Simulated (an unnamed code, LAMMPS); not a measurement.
## Aqueous Mg2+ and triflate, 2.6 mol of salt per kg of water at 280 K (163 atoms): support functions against a reference

Aim: test how closely localised support functions follow the reference on aqueous Mg2+ and triflate, 2.6 mol of salt per kg of water at 280 K (163 atoms), and at what cost. A setting counts as converged where the r.m.s. difference of forces stays under 1 % of the r.m.s. force.

Calculated with the unnamed code; Kohn-Sham DFT, PBEsol, PAW (set soft_2), plane waves.

**1. Starting point**

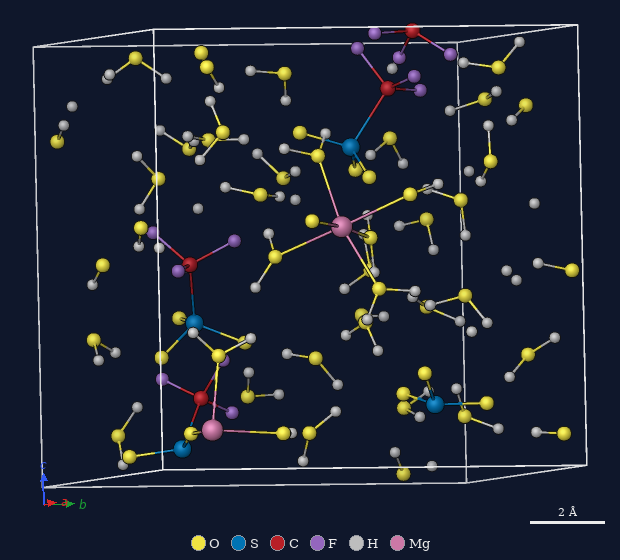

The starting structure, seen slightly off an axis (oxygen yellow, sulfur blue, carbon red, fluorine purple, hydrogen light grey, magnesium pink). Bonds to atoms that aren't drawn are left out. Some periodic images of atoms are drawn too.

The cell holds 163 atoms: 55 O, 4 S, 4 C, 12 F, 86 H and 2 Mg. Cell: a = 11.994 Å, b = 11.994 Å, c = 11.994 Å, α = 90.0°, β = 90.0°, γ = 90.0°. 43 H2O, 2 Mg2+, 4 triflate placed at random, at 1.37 g/cm³; overlaps pushed apart, then 10 ps at 420 K with divalent ions of Li, Roberts, Chakravorty and Merz (J. Chem. Theory Comput. 9, 2733 (2013)); MMFF94 bonds, angles, torsions, charges and radii (Halgren, J. Comput. Chem. 17, 490 (1996)) in harmonic and 12-6 forms; SPC/E water (Berendsen, Grigera and Straatsma, J. Phys. Chem. 91, 6269 (1987)). Snapshot after 20 ps at 280 K and fixed volume.

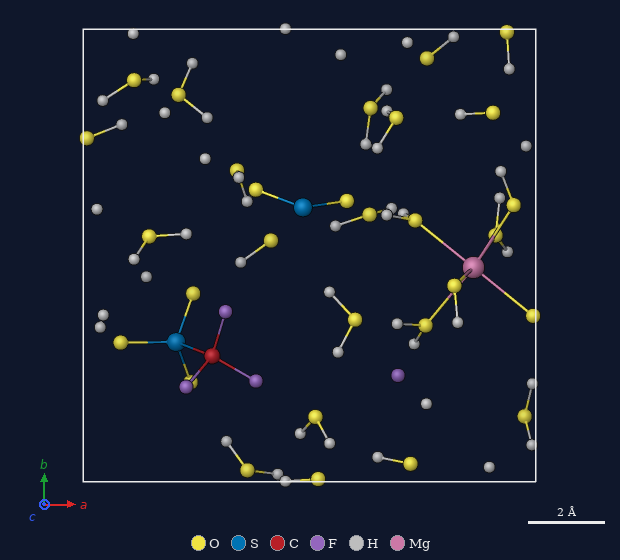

A slice 6 Å thick through the middle of the cell. Bonds to atoms that aren't drawn are left out.

Limits known from the start: The network of contacts between molecules at the start is that of the classical potential that made the cell, and needn't be the one that DFT or experiment would give. The functional has no dispersion term, which matters for the binding between molecules or layers. The density was typed from a rule of thumb and may lie off the real one at this temperature. Sampling is at Γ alone, for a cell whose shortest periodic width is 12 Å.

**2. Making the structure**

A classical potential supplies the starting structure, since it reaches far longer times than DFT.

This step: classical MD, divalent ions of Li, Roberts, Chakravorty and Merz (J. Chem. Theory Comput. 9, 2733 (2013)); MMFF94 bonds, angles, torsions, charges and radii (Halgren, J. Comput. Chem. 17, 490 (1996)) in harmonic and 12-6 forms; SPC/E water (Berendsen, Grigera and Straatsma, J. Phys. Chem. 91, 6269 (1987)) (LAMMPS 22 Jul 2025 - Update 4).

The input, in.lmp:

```
# aqueous Mg2+ and triflate, 2.6 mol of salt per kg of water
units real
atom_style full
boundary p p p
bond_style harmonic
angle_style harmonic
dihedral_style opls
improper_style harmonic
special_bonds lj 0 0 0.5 coul 0 0 0.75
read_data data.lmp
neigh_modify delay 0 every 1 check yes one 4000
comm_modify cutoff 12.0
timestep 0.5
thermo_style custom step time temp pe press density
thermo_modify norm yes
# push overlapping molecules apart
pair_style soft 2.6
pair_coeff * * 0.0
variable a equal ramp(1,60)
fix ad all adapt 1 pair soft a * * v_a
velocity all create 420 354971 mom yes dist gaussian
fix lim all nve/limit 0.03
fix lan all langevin 420 420 50 354972 zero yes
thermo 1000
run 3000 post no
unfix ad
pair_style lj/cut/coul/long 9.0
pair_modify mix arithmetic tail yes
pair_coeff 1 1 0.0763 3.0960   # O
pair_coeff 2 2 0.2681 3.4180   # S
pair_coeff 3 3 0.0678 3.3680   # C
pair_coeff 4 4 0.0801 2.5590   # F
pair_coeff 5 5 0.1553 3.1660   # O
pair_coeff 6 6 0.0000 1.0000   # H
# [... 20 lines left out ...]
compute msd all msd com yes
thermo 5000
fix md all nvt temp 280 280 100
run 20000 post no
print "== T280: mean square displacement over the hold $(c_msd[4]:%.2f) A^2"
unfix md
uncompute msd
write_dump all custom T280.dump id type xs ys zs modify sort id
```

Started as:

```sh
lmp -in in.lmp -log none -nocite
```

Numbers of over 12 decimals in the logs are rounded to 6 here.

What it wrote:

```text
LAMMPS (22 Jul 2025 - Update 4)
Reading data file ...
  orthogonal box = (0 0 0) to (11.99441 11.99441 11.99441)
  163 atoms
  orthogonal box = (0 0 0) to (11.99441 11.99441 11.99441)
  114 bonds
  91 angles
  36 dihedrals
WARNING: Bond/angle/dihedral extent > half of periodic box length
   Step          Time           Temp          PotEng         Press         Density
         0   0              420            0.47198236    -4713.5305      1.3659983
      1000   500            409.20956      1.1776996      31629.213      1.3659983
      2000   1000           391.40954      0.96993568     25795.95       1.3659983
      3000   1500           396.51516      0.91614955     37288.203      1.3659983
WARNING: Bond/angle/dihedral extent > half of periodic box length
Loop time of 0.188882 s on 1 MPI rank(s) for 3000 steps with 163 atoms
PPPM initialization ...
WARNING: System is not charge neutral, net charge = -0.0004
[... 33 lines left out ...]
Loop time of 5.50879 s on 1 MPI rank(s) for 10000 steps with 163 atoms
WARNING: Bond/angle/dihedral extent > half of periodic box length
   Step          Time           Temp          PotEng         Press         Density
[... 4 lines left out ...]
WARNING: Bond/angle/dihedral extent > half of periodic box length
Loop time of 2.71663 s on 1 MPI rank(s) for 5000 steps with 163 atoms
WARNING: Bond/angle/dihedral extent > half of periodic box length
   Step          Time           Temp          PotEng         Press         Density
[... 2 lines left out ...]
     25000   24000          248.01203     -5.8273041     -5113.327       1.3659983
     30000   29000          252.03332     -5.8140782      1187.5831      1.3659983
     35000   34000          282.3044      -5.8936885     -4498.0272      1.3659983
     37000   36000          296.84841     -5.7795123     -3333.7358      1.3659983
WARNING: Bond/angle/dihedral extent > half of periodic box length
Loop time of 10.588 s on 1 MPI rank(s) for 20000 steps with 163 atoms
== T280: mean square displacement over the hold 7.43 A^2
```

Run time: 21 s. Hardware: 1 thread of Arm Neoverse V2, shared host; peak memory 0.13 GiB.

The input also reads data.lmp (atoms, bonds and types; not printed here).

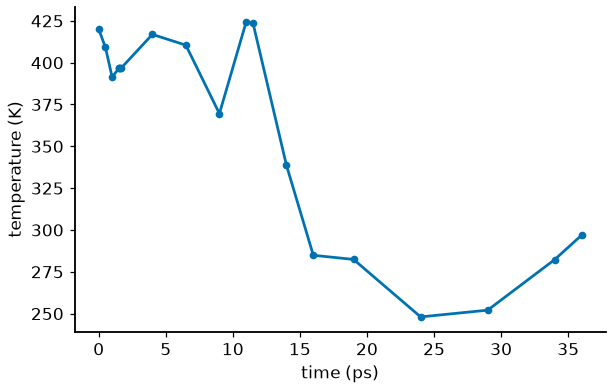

Temperature, plotted against time.

[end of part 1 of 3]

[Logs are printed without paths, hosts, clocks, repeated set-up lines and the standing remarks that a program may print on its own settings, such as how far it seeks lower states.]

[Hosts, paths, dates, database ids (printed as entryN), source tags and the programs' standing remarks are cut or masked in the printed files.]

[The MMFF94 radii named for the starting cell were scaled by 0.96; in molecules described by MMFF94, hydrogen bound to N, O or S took a small fixed 12-6 site in their place.]
